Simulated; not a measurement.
## hypothetical GdAl3Ag: which magnetic order is lowest

Does hypothetical GdAl3Ag prefer parallel or opposed moments?

Method: PBE with U = 7.8 eV on Gd f; plane-wave spin-polarised DFT, collinear, default PAW files, relaxation of atoms and cell.

## Step 1: Starting point

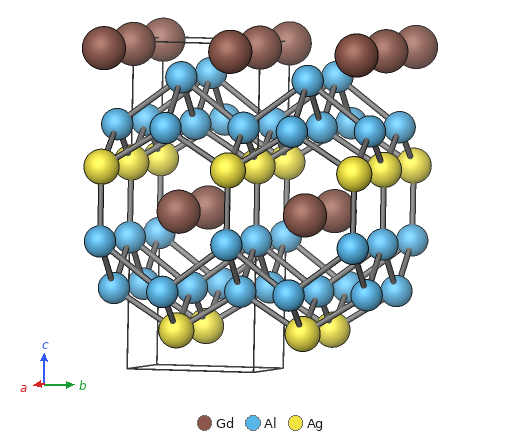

The starting structure, seen slightly off an axis (gadolinium brown, aluminium blue, silver yellow). 2×2×1 cells are drawn. This picture shows the conventional cell, with its axes. Some periodic images of atoms are drawn too.

## Step 2: A first, coarse relaxation

Cell and atoms are relaxed together, until forces and stress fall under their thresholds.

Input file input.yaml:

```yaml
crystal:
  lattice:
    - [-2.14555, 2.14555, 5.42057]
    - [2.14555, -2.14555, 5.42057]
    - [2.14555, 2.14555, -5.42057]
  atoms:
    - { symbol: Gd, position: [0.99125954, 0.99125954, 0.0], spin: 7.0 }
    - { symbol: Al, position: [0.4014362, 0.4014362, 0.0] }
    - { symbol: Al, position: [0.25298716, 0.75298716, 0.5] }
    - { symbol: Al, position: [0.75298716, 0.25298716, 0.5] }
    - { symbol: Ag, position: [0.62932994, 0.62932994, 0.0] }
magnetization:
  spin_polarized: true
kpoints:
  mp_grid: { grid: [8, 8, 8] }
hamiltonian:
  xc: pbe
  hubbard: { sites: [{ species: Gd, l: f, u_eff: 7.8 }] }
scf:
  occupations: { method: fermi_dirac, width: 0.05 }
  lower_state_search: "off"
relax:
  adjacent_minimum: "off"
  f_tol: 0.05
  max_steps: 40
  cell: { stress_tol: 0.5 }
```

The run is started by

```
$ dft run input.yaml --threads 2 --pin off --max-ram 5120MiB --backend cpu --events-out ev --progress --plain --runs-dir out
```

Numbers of over 12 decimals in the logs are rounded to 6 here.

The log of the run:

```text
basis.fft_grid_basis auto: the FFT boxes are laid along the combinations [[1, 0, 1], [0, 1, 1], [0, 0, 1]] of the cell's own vectors, 4.291, 4.291 and 6.212 Å long. The dense box has 30×30×45 points. Along the cell's own vectors, as sized, it would have 45×45×45, 2.25 times as many. Of the 8 symmetry operations that the crystal satisfies within crystal.symmetry.tolerance (time reversal apart; of a slab, those that ke [...]
Gd: projections on atomic orbitals take those of the free atom [Kr 4d10] 4f7 5s2 5p6 5d1 6s2, of charge +0.00 (hamiltonian.pseudopotentials.projection_atoms); the dataset's partial waves leave at most 2.5e-4 of an orbital's norm unspanned inside its sphere
Al: projections on atomic orbitals take those of the free atom [Ne] 3s2 3p1, of charge +0.00 (hamiltonian.pseudopotentials.projection_atoms); the dataset's partial waves leave at most 3.3e-8 of an orbital's norm unspanned inside its sphere
Ag: projections on atomic orbitals take those of the free atom [Ar 3d10] 4s2 4p6 4d10 5s1, of charge +0.00 (hamiltonian.pseudopotentials.projection_atoms); the dataset's partial waves leave at most 1.2e-5 of an orbital's norm unspanned inside its sphere
Engine: dft, aarch64-unknown-linux-gnu
Pseudopotentials: kind: paw
Pseudopotential: Gd, paw, valence charge 18, recommended cutoff 420 eV (normal), Gd.paw
Pseudopotential: Al, paw, valence charge 3, recommended cutoff 420 eV (normal), Al.paw
Pseudopotential: Ag, paw, valence charge 19, recommended cutoff 420 eV (normal), Ag.paw
Functional definition: PBE
  parameter kappa = 0.804
  parameter beta = 0.066725
  exchange = pbe_x(kappa = kappa, mu = beta*pi^2/3)
  correlation = pbe_c(beta = beta)
Crystal: 5 atoms, lattice volume = 99.812 Å³
Basis set: ecut = 420 eV, 1947 PW (Γ), FFT grids on a1+a3, a2+a3, a3, exchange–correlation on 60×60×90 points (8 copies of the dense FFT grid, shifted against one another)
Bands: 32, of which v1, the nominal top of the filled ones, is band 23 counted from 1 (22 counted from 0)
Symmetry: 8 space group operations
Space group: I4mm (ITA 107), of the structure as read, at distance tolerance 4.6e-5 Å
Magnetic group: BNS 107.227 (UNI 887), of the structure as read, at distance tolerance 4.6e-5 Å
k-points: 59 of 512 (time reversal used)
Non-local potential: Gd, projectors of the file, l = 0: 3, l = 1: 2, l = 2: 2, l = 3: 3
Non-local potential: Al, projectors of the file, l = 0: 2, l = 1: 2, l = 2: 1
Non-local potential: Ag, projectors of the file, l = 0: 3, l = 1: 2, l = 2: 2, l = 3: 1
PAW form: soft (Blöchl's): semilocal exchange-correlation on the pseudo side does not see the compensation charge
PAW one-centre angular grid: Gd, 590 points (default); XC on 64 Gauss nodes
PAW one-centre angular grid: Al, 110 points (default); XC on 64 Gauss nodes
PAW one-centre angular grid: Ag, 590 points (default); XC on 64 Gauss nodes
Initial density: superposition of atomic densities (chi_scale 0.1, normalization cell, long waves kept (reshape's long-wave potential 0.00 eV rms))
Starting moments: Σ|m| = 7 μB on 1 of 5 sites
Initial wavefunctions: pseudopotential atomic-orbital guess
Functional: x = pbe(κ = 0.804, μ = 0.219515), c = pbe(β = 0.066725)
SCF iter   1: F=—  HF=-18537.612240 eV  |F-HF|=—  |Δ(HF+E_count)|=         —  Δρ=1.81e-1 (↑1.52e-1 ↓1.81e-1)  dr2=2.19e1  dr2_m=2.20e1  M=7.419 μB ∫|m|=7.781 μB  β_m=1.00  ethr=3.10e-3  ⟨swp⟩=6.7  Hψ=16090  notcnv=0
preconditioner: auto → Kerker (q_TF=auto, 2.398 Å⁻¹)  [metal: Δε(μ)=0.038 eV  Ē_g=8.497 eV  σ=0.050 eV  W_gap=0.19  n_scr=32 (ndim 8)  ℏωp=21.4 eV  f_vac=0.000  D(μ)=1.76/eV (n_scr^D=10)]
spin=Collinear: Kerker preconditioning applied to the charge; magnetization (m = ρ↑ − ρ↓) channel mixes plain (no charge-response kernel on spin).
[...]
SCF 1 converged in 12 iterations: F = -18537.002318 eV  dr2 = 4.71e-8
[...]
relax step   1: F+E_penalty+E_count = -18537.00231783 eV  Δ(F+E_penalty+E_count) = +0.000e0 eV  max|allowed force component| = 3.677e-1 eV/Å  Δτ_max = 0.0000 Å  P = +0.966 GPa  Ω = 99.812 Å³  (12 SCF iters, dr2 threshold 1.00e-7 eV, accepted)
[...]
relax step   2: F+E_penalty+E_count = -18537.03521239 eV  Δ(F+E_penalty+E_count) = -3.289e-2 eV  max|allowed force component| = 2.002e-1 eV/Å  Δτ_max = 0.0320 Å  P = +0.306 GPa  Ω = 100.417 Å³  energy of the carried Pulay correction = -2.010e-4 eV  (7 SCF iters, dr2 threshold 5.00e-7 eV, accepted)
[...]
relax step   4: F+E_penalty+E_count = -18537.04883727 eV  Δ(F+E_penalty+E_count) = -5.221e-4 eV  max|allowed force component| = 4.882e-2 eV/Å  Δτ_max = 0.0071 Å  P = -0.399 GPa  Ω = 101.086 Å³  energy of the carried Pulay correction = -4.220e-4 eV  (6 SCF iters, dr2 threshold 5.00e-7 eV, accepted)
[...]
relax step   5: F+E_penalty+E_count = -18537.04984420 eV  Δ(F+E_penalty+E_count) = -1.007e-3 eV  max|allowed force component| = 4.944e-2 eV/Å  Δτ_max = 0.0000 Å  P = -0.386 GPa  Ω = 101.086 Å³  stress off target by 4.09e-1 GPa  SCF on the basis re-selected at this cell (its energy is not comparable with the rows above)  (5 SCF iters)
basis re-selected at this cell: Δ(F+E_penalty+E_count) = -1.007e-3 eV, ΔP = +0.013 GPa vs the last step (what re-selecting the basis moved, of the pressure what is left beyond the Pulay correction that the steps carried, after the strain that the cell walked since its last selection, with what the two solves' SCF thresholds leave and, on support functions, any second-order correction that the steps lacked; it is no m [...]
SCF converged after 5 iterations
Magnetization: 7.1408 μB (26.5704 up, 19.4296 down)
Absolute magnetization: 7.3716 μB (∫|ρ↑−ρ↓|, with the PAW one-centre terms)
Spin contamination: 0.0277 ħ² per cell (⟨S²⟩ above its minimum at these occupations)
Per-site moments (μB) at R_I (Å): [(7.122398, 1.305071), (-0.017068, 1.031560), (-0.019189, 1.073129), (-0.019189, 1.073129), (-0.00675701, 1.031560)]
Free energy (F): -18537.049844 eV
Harris-Foulkes:  -18537.049844 eV  (|F-HF|=2.87e-10)
Internal energy: -18537.040802 eV  (E = F + TS)
E sigma→0 (E₀):  -18537.045323 eV
Entropy (-TS):   -0.009043 eV (-1.809 meV/atom)
Fermi energy:    10.776796 eV
--- Per-component energies (eV) ---
  E_band       = -417.996730
  E_kinetic    = 997.699263
  E_local      = -6077.440956  (includes V_loc(G=0)·N_el)
  E_nonlocal   = 392.278532
  E_hartree    = 2696.057532
  E_xc         = -538.823120
  E_vxc        = -576.684614  (∫ρ·V_xc dr)
  E_hubbard    = 0.052900  (on-site DFT+U / exact-exchange correction)
  E_vhub       = -27.225290  (the Hubbard potential's part of the band-sum identity)
  E_paw        = -11748.497344  (= ΣΔE_a)
  E_vpaw       = -518.739154  (= ΣTr[D̂ρ^β])
  E_aug_tail   = 0.000303  (compensation charges beyond the density's cutoff)
  E_ewald      = -4258.367911
  E_smearing   = -0.009043  (= −TS)
  E_closure    = 0.000000  (closes the sum)
  Σ components = -18537.049844   (vs F -18537.049844, Δ=0.00e0)
--- Forces (eV/Å), atoms counted from 1 ---
  atom   1  Gd    -0.00000000    -0.00000000    -0.01092100
  atom   2  Al    -0.00000000     0.00000000     0.04943614
  atom   3  Al    -0.00000000     0.00000000    -0.01696619
  atom   4  Al     0.00000000    -0.00000000    -0.01696619
  atom   5  Ag     0.00000000    -0.00000000    -0.00457902
  max |Σ_I F_I| component: 3.74e-6 eV/Å
--- Stress (GPa, compression-positive) ---
       -0.408964       0.000000       0.000000
        0.000000      -0.408964      -0.000000
        0.000000      -0.000000      -0.340927
  P = ⅓ Tr σ = -0.3863 GPa (-3.863 kbar)
Occupation matrices written to <dir>
--- Relaxed structure (4 steps of the walk, 4 accepted, 1 SCFs on fresh bases) ---
  F+E_penalty+E_count = -18537.04984420 eV   max|allowed force component| = 4.944e-2 eV/Å   (the final SCF, on the basis selected at the relaxed cell)
  cell:  # Å, volume = 101.0855 Å³
    - [-2.113871, 2.113871, 5.655509]
    - [2.113871, -2.113871, 5.655509]
    - [2.113871, 2.113871, -5.655509]
  atoms:
    - { symbol: Gd, position: [0.992576, 0.992576, 0] }
    - { symbol: Al, position: [0.401006, 0.401006, 0] }
    - { symbol: Al, position: [0.256161, 0.756161, 0.5] }
    - { symbol: Al, position: [0.756161, 0.256161, 0.5] }
    - { symbol: Ag, position: [0.622096, 0.622096, 0] }
```

Elapsed: 88 s, on 2 threads of Arm Neoverse V2, shared host; peak memory 0.68 GiB.

Step by step:

```csv
step,energy less that of the first step (eV),largest force component (eV/Å),pressure (GPa),volume (Å³)
1,0.0000,0.3677,0.97,99.81
2,-0.0329,0.2002,0.31,100.42
3,-0.0460,0.0390,0.60,99.85
4,-0.0465,0.0488,-0.40,101.09
5*,-0.0475,0.0494,-0.39,101.09
```

Relaxation steps marked * repeat the geometry before them on a plane-wave basis chosen anew for their cell, so energy and pressure can jump there.

Forces are held to the 8 operations that the run works with; a distortion that breaks them can't arise in this run.

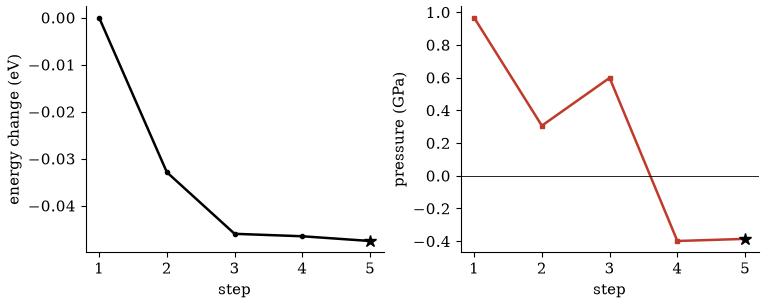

Energy and pressure along the relaxation. Stars mark steps on a basis chosen anew.

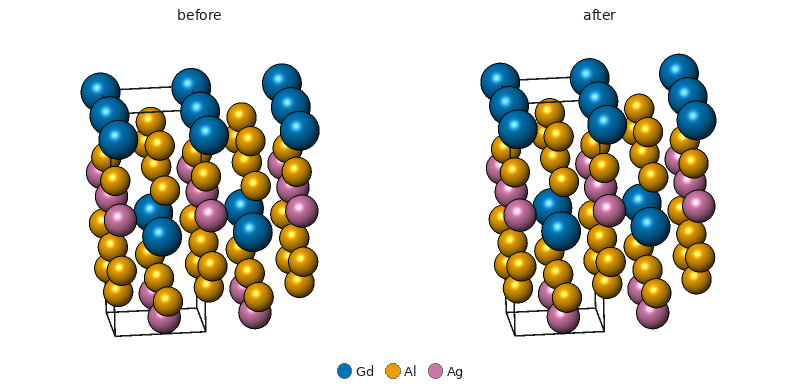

Before and after, at one scale.

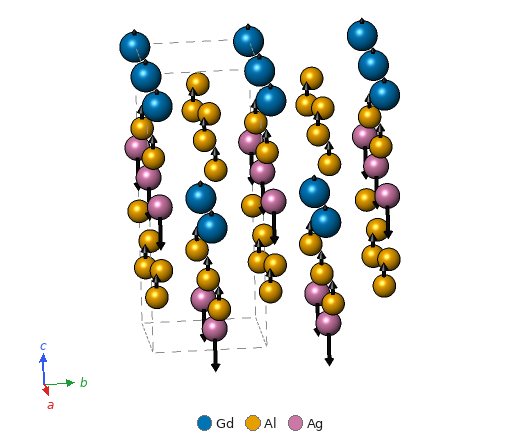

Displacements in the relaxation, exaggerated, measured against the changing cell; the longest in the cell stands for 0.08 Å. 2×2×1 conventional cells are drawn. Some periodic images of atoms are drawn too.

| conventional cell, symmetrised | before | after | change |
| --- | --- | --- | --- |
| a (Å) | 4.291 | 4.228 | -1.5 % |
| b (Å) | 4.291 | 4.228 | -1.5 % |
| c (Å) | 10.841 | 11.311 | +4.3 % |
| volume (Å³/atom) | 19.96 | 20.22 | +1.3 % |

The atoms that moved most (Å, as changes of fractional coordinates times the final cell):

```
atom     dx     dy      dz  length
 Ag5  0.000  0.000  -0.082   0.082
 Al4  0.000  0.000   0.036   0.036
 Al3  0.000  0.000   0.036   0.036
 Gd1  0.000  0.000   0.015   0.015
```

The relaxation ends with a largest force component of 0.049 eV/Å and a pressure of -0.39 GPa.

## Step 3: Relaxation

This relaxation starts from the cell in which the run before ended, with a plane-wave basis chosen for that cell.

input.yaml, the sections that differ from step 2:

```yaml
crystal:
  lattice:
    - [-2.11387149, 2.11387149, 5.65550922]
    - [2.11387149, -2.11387149, 5.65550922]
    - [2.11387149, 2.11387149, -5.65550922]
  atoms:
    - { symbol: Gd, position: [0.99257638, 0.99257638, 0.0], spin: 7.0 }
    - { symbol: Al, position: [0.40100631, 0.40100631, 0.0] }
    - { symbol: Al, position: [0.25616052, 0.75616052, 0.5] }
    - { symbol: Al, position: [0.75616052, 0.25616052, 0.5] }
    - { symbol: Ag, position: [0.62209627, 0.62209627, 0.0] }
kpoints:
  mp_grid: { grid: [12, 12, 12] }
relax:
  adjacent_minimum: "off"
  f_tol: 0.01
  max_steps: 60
  cell: {}
# magnetization, hamiltonian, scf: as in step 2
```

The log of the run:

```text
[...]
Crystal: 5 atoms, lattice volume = 101.086 Å³
Basis set: ecut = 420 eV, 1967 PW (Γ), FFT grids on a1+a3, a2+a3, a3, exchange–correlation on 60×60×90 points (8 copies of the dense FFT grid, shifted against one another)
Bands: 32, of which v1, the nominal top of the filled ones, is band 23 counted from 1 (22 counted from 0)
Symmetry: 8 space group operations
[...]
k-points: 163 of 1728 (time reversal used)
[...]
Starting moments: Σ|m| = 7 μB on 1 of 5 sites
[...]
SCF iter   1: F=—  HF=-18537.592564 eV  |F-HF|=—  |Δ(HF+E_count)|=         —  Δρ=1.79e-1 (↑1.51e-1 ↓1.79e-1)  dr2=2.20e1  dr2_m=2.21e1  M=7.430 μB ∫|m|=7.797 μB  β_m=1.00  ethr=3.10e-3  ⟨swp⟩=6.8  Hψ=44480  notcnv=0
[...]
SCF iter  12: F=-18537.048510 eV  HF=-18537.048510 eV  |F-HF|=3.61e-8  |Δ(HF+E_count)|=   2.04e-7  Δρ=3.76e-6 (↑3.45e-6 ↓3.76e-6)  dr2=5.94e-8  dr2_m=1.17e-9  M=7.134 μB ∫|m|=7.372 μB  ethr=2.17e-10  ⟨swp⟩=3.2  Hψ=43158  notcnv=0
SCF 1 converged in 12 iterations: F = -18537.048510 eV  dr2 = 5.94e-8
[...]
relax step   1: F+E_penalty+E_count = -18537.04850990 eV  Δ(F+E_penalty+E_count) = +0.000e0 eV  max|allowed force component| = 5.226e-2 eV/Å  Δτ_max = 0.0000 Å  P = -0.374 GPa  Ω = 101.086 Å³  (12 SCF iters, dr2 threshold 1.00e-7 eV, accepted)
[...]
relax step   2: F+E_penalty+E_count = -18537.04946303 eV  Δ(F+E_penalty+E_count) = -9.531e-4 eV  max|allowed force component| = 4.695e-3 eV/Å  Δτ_max = 0.0064 Å  P = +0.145 GPa  Ω = 100.441 Å³  energy of the carried Pulay correction = +2.136e-4 eV  (6 SCF iters, dr2 threshold 4.29e-7 eV, accepted)
[...]
relax step   4: F+E_penalty+E_count = -18537.04934852 eV  Δ(F+E_penalty+E_count) = +1.474e-4 eV  max|allowed force component| = 3.461e-3 eV/Å  Δτ_max = 0.0000 Å  P = +0.004 GPa  Ω = 100.615 Å³  stress off target by 3.92e-3 GPa  SCF on the basis re-selected at this cell (its energy is not comparable with the rows above)  (6 SCF iters)
basis re-selected at this cell: Δ(F+E_penalty+E_count) = +1.474e-4 eV, ΔP = -0.001 GPa vs the last step (what re-selecting the basis moved, of the pressure what is left beyond the Pulay correction that the steps carried, after the strain that the cell walked since its last selection, with what the two solves' SCF thresholds leave and, on support functions, any second-order correction that the steps lacked; it is no m [...]
SCF converged after 6 iterations
Magnetization: 7.1290 μB (26.5645 up, 19.4355 down)
Absolute magnetization: 7.3725 μB (∫|ρ↑−ρ↓|, with the PAW one-centre terms)
[...]
Per-site moments (μB) at R_I (Å): [(7.119131, 1.300765), (-0.018117, 1.029442), (-0.019629, 1.071513), (-0.019629, 1.071513), (-0.00777329, 1.029442)]
Free energy (F): -18537.049349 eV
[...]
Internal energy: -18537.039613 eV  (E = F + TS)
E sigma→0 (E₀):  -18537.044481 eV
Entropy (-TS):   -0.009735 eV (-1.947 meV/atom)
Fermi energy:    10.833944 eV
[...]
--- Forces (eV/Å), atoms counted from 1 ---
  atom   1  Gd    -0.00000000     0.00000000    -0.00186005
  atom   2  Al    -0.00000000    -0.00000000     0.00346064
  atom   3  Al    -0.00000000     0.00000000    -0.00026692
  atom   4  Al     0.00000000    -0.00000000    -0.00026692
  atom   5  Ag     0.00000000     0.00000000    -0.00106684
  max |Σ_I F_I| component: 9.09e-8 eV/Å
--- Stress (GPa, compression-positive) ---
        0.003923      -0.000000       0.000000
       -0.000000       0.003923      -0.000000
        0.000000       0.000000       0.003906
  P = ⅓ Tr σ = 0.0039 GPa (0.039 kbar)
Occupation matrices written to <dir>
--- Relaxed structure (3 steps of the walk, 3 accepted, 1 SCFs on fresh bases) ---
[...]
cell:  # Å, volume = 100.6148 Å³
    - [-2.108568, 2.108568, 5.657525]
    - [2.108568, -2.108568, 5.657525]
    - [2.108568, 2.108568, -5.657525]
  atoms:
    - { symbol: Gd, position: [0.992140, 0.992140, -5.986825099637995e-19] }
    - { symbol: Al, position: [0.401509, 0.401509, 1.1104690349191448e-19] }
    - { symbol: Al, position: [0.256142, 0.756142, 0.5] }
    - { symbol: Al, position: [0.756142, 0.256142, 0.5] }
    - { symbol: Ag, position: [0.622067, 0.622067, -2.4838939954193245e-19] }
```

It took 3.2 min on 2 threads; peak memory 1.2 GiB; 6.2 min of CPU time.

Relaxation path:

| step | energy less that of the first step (eV) | largest force component (eV/Å) | pressure (GPa) | volume (Å³) |
| --- | --- | --- | --- | --- |
| 1 | 0.0000 | 0.0523 | -0.37 | 101.09 |
| 2 | -0.0010 | 0.0047 | 0.15 | 100.44 |
| 3 | -0.0010 | 0.0035 | 0.01 | 100.61 |
| 4* | -0.0008 | 0.0035 | 0.00 | 100.61 |

Relaxation steps marked * repeat the geometry before them on a plane-wave basis chosen anew for their cell, so energy and pressure can jump there.

The run keeps the 8 symmetry operations that it works with, so distortions that break them were not tested.

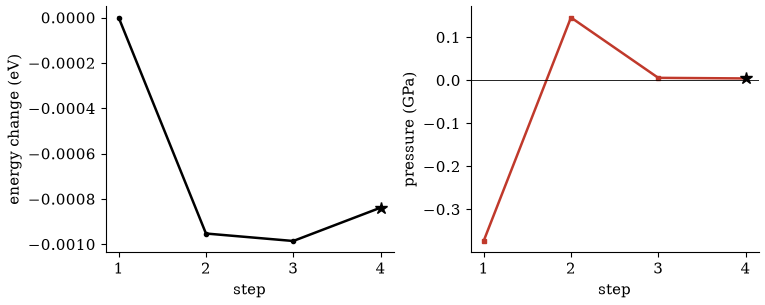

Energy and pressure along the relaxation. Stars mark steps on a basis chosen anew.

```
conventional cell, symmetrised  before   after  change
                         a (Å)   4.228   4.217  -0.3 %
                         b (Å)   4.228   4.217  -0.3 %
                         c (Å)  11.311  11.315  +0.0 %
              volume (Å³/atom)   20.22   20.12  -0.5 %
```

The relaxed structure:

```xyz
5
Lattice="-2.1086 2.1086 5.6575 2.1086 -2.1086 5.6575 2.1086 2.1086 -5.6575" Properties=species:S:1:pos:R:3 pbc="T T T"
Gd    0.0000    0.0000   11.2261
Al    0.0000    0.0000    4.5431
Al    2.1086    0.0000    2.8983
Al    0.0000    2.1086    2.8983
Ag    0.0000    0.0000    7.0387
```

The cell shrank by 0.5 % in volume. From the first step to the last the energy fell by 0.001 eV, across changes of basis, and the largest move was 0.006 Å (Al2).

## Step 4: Run 1 (ferro +)

The first start has every moment pointing the same way.

Input file input.yaml:

```yaml
crystal:
  lattice:
    - [-2.10856835, 2.10856835, 5.65752496]
    - [2.10856835, -2.10856835, 5.65752496]
    - [2.10856835, 2.10856835, -5.65752496]
  atoms:
    - { symbol: Gd, position: [0.99213953, 0.99213953, 0.0], spin: 7.0 }
    - { symbol: Al, position: [0.40150925, 0.40150925, 0.0] }
    - { symbol: Al, position: [0.25614228, 0.75614228, 0.5] }
    - { symbol: Al, position: [0.75614228, 0.25614228, 0.5] }
    - { symbol: Ag, position: [0.62206666, 0.62206666, 0.0] }
magnetization:
  spin_polarized: true
kpoints:
  mp_grid: { grid: [12, 12, 12] }
hamiltonian:
  xc: pbe
  hubbard: { sites: [{ species: Gd, l: f, u_eff: 7.8 }] }
scf:
  occupations: { method: fermi_dirac, width: 0.05 }
checkpoint:
  write: ground.run
  compress: false
  write_wavefunctions: false
  write_every: 100000
```

The log of the run:

```text
[...]
Crystal: 5 atoms, lattice volume = 100.615 Å³
Basis set: ecut = 420 eV, 1967 PW (Γ), FFT grids on a1+a3, a2+a3, a3
Bands: 32, of which v1, the nominal top of the filled ones, is band 23 counted from 1 (22 counted from 0)
Symmetry: 8 space group operations
[...]
k-points: 163 of 1728 (time reversal used)
[...]
Starting moments: Σ|m| = 7 μB on 1 of 5 sites
[...]
SCF iter   1: F=—  HF=-18539.401542 eV  |F-HF|=—  |Δ(HF+E_count)|=         —  Δρ=6.69e-2 (↑6.06e-2 ↓6.69e-2)  dr2=2.26e1  dr2_m=3.45e-1  M=7.150 μB ∫|m|=7.297 μB  β_m=0.30  ethr=3.10e-3  ⟨swp⟩=6.8  Hψ=45516  notcnv=0
[...]
SCF iter  11: F=-18537.049424 eV  HF=-18537.049424 eV  |F-HF|=2.20e-9  |Δ(HF+E_count)|=   5.65e-9  Δρ=8.98e-7 (↑8.98e-7 ↓8.58e-7)  dr2=2.93e-9  dr2_m=1.03e-11  M=7.129 μB ∫|m|=7.370 μB  ethr=3.63e-11  ⟨swp⟩=1.6  Hψ=29362  notcnv=0
SCF 1 converged in 11 iterations: F = -18537.049424 eV  dr2 = 2.93e-9
[...]
SCF converged after 11 iterations
Magnetization: 7.1290 μB (26.5645 up, 19.4355 down)
Absolute magnetization: 7.3725 μB (∫|ρ↑−ρ↓|, with the PAW one-centre terms)
[...]
Per-site moments (μB) at R_I (Å): [(7.119130, 1.300765), (-0.018116, 1.029442), (-0.019629, 1.071513), (-0.019629, 1.071513), (-0.00777359, 1.029442)]
Free energy (F): -18537.049424 eV
[...]
Internal energy: -18537.039689 eV  (E = F + TS)
E sigma→0 (E₀):  -18537.044556 eV
Entropy (-TS):   -0.009735 eV (-1.947 meV/atom)
Fermi energy:    10.833945 eV
[...]
Occupation matrices written to <dir>
```

The job ended after 60 s (2 threads; peak memory 1.1 GiB).

Reading the cycles: dr2 is the Hartree energy of the density residual (eV), the measure of convergence; HF is the Harris–Foulkes estimate of the energy, which meets the free energy F at convergence.

Site moment by atom:

```csv
atom,site moment (μB)
Gd1,7.12
Al2,-0.02
Al3,-0.02
Al4,-0.02
Ag5,-0.01
```

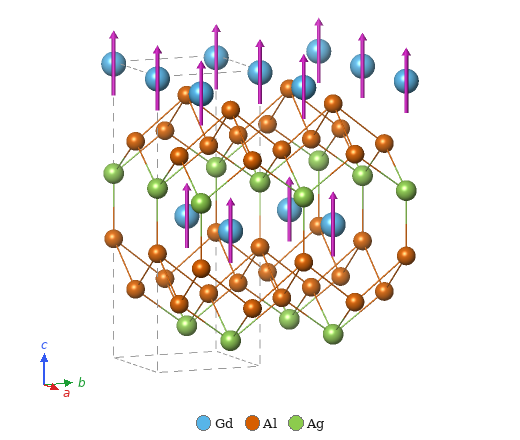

Site moment as arrows, the longest 7.12 μB. Up and down stand for the sign. Arrows give size and sign along the axis of quantisation, drawn up and down the page. 2×2×1 conventional cells are drawn. Some periodic images of atoms are drawn too.

The run ends ferromagnetic, with moments up to 7.12 μB.

(Part 1 of 2 ends here.)

[Logs and program files are shortened in this print: banners, set-up blocks, solver, clock and traceback lines can be left out without a mark of their own.]

[Logs are printed without paths, hosts, clocks, repeated set-up lines and the standing remarks that a program may print on its own settings, such as how far it seeks lower states.]

[Hosts, paths, dates, database ids (printed as entryN), source tags and the programs' standing remarks are cut or masked in the printed files.]

[Where a cell is said to come from a database of computed structures, the database is the Materials Project.]
